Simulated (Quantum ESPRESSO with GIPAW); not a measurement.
# ³¹P powder pattern of Na₂PHO₄ at rest

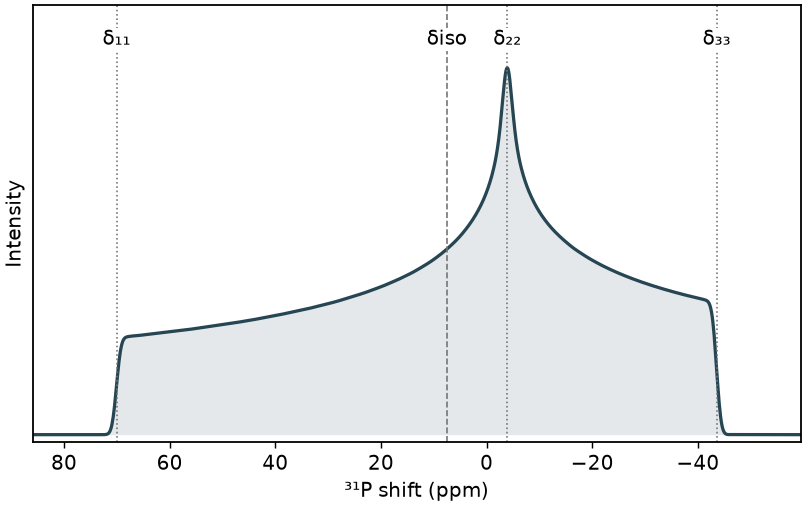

Na₂PHO₄ (space group P2₁/c, No. 14). GIPAW with PBEsol, as programmed for Quantum ESPRESSO, gave the shielding tensors, after the atoms had been relaxed with PBEsol-D3(BJ) in the given cell. Shifts (zero: 85 % H₃PO₄ in water) follow from the shieldings by a line fitted to 8 measured values of other solids, which scatter about it by 1.0 ppm. The plot shows what the P site would give in a powder that doesn't spin, from the shielding tensor alone; couplings to other nuclei are left out, and 1.6 ppm of broadening is added. The tensor is scaled by the slope of the line, as the shift is.

Each P atom has four O at 1.52 to 1.62 Å, none of them bridging. The pattern's two ends give δ₁₁ = 70.1 ppm and δ₃₃ = −43.5 ppm, its peak δ₂₂ = −3.9 ppm. The span is 113.6 ppm. Fast spinning at the magic angle would gather all this into one line at the mean, 7.5 ppm.

Unless a measurement is named, the values are calculated.

Measured cost of this study's runs, whether or not they are used above (PBEsol, Na2PHO4, 32 atoms, k-mesh 3×2×2, cutoff 75 Ry), all on 4 MPI ranks of Arm Neoverse V1, shared host:

| program | run | wall time |
| --- | --- | --- |
| Quantum ESPRESSO's pw.x | SCF | 10 min |
| Quantum ESPRESSO's gipaw.x | NMR shieldings | 80 min |

Each time is that of one step. Some steps read the files of earlier runs, which need not all be listed here.

[This study's Quantum ESPRESSO runs used a patched development version (8.0dev).]
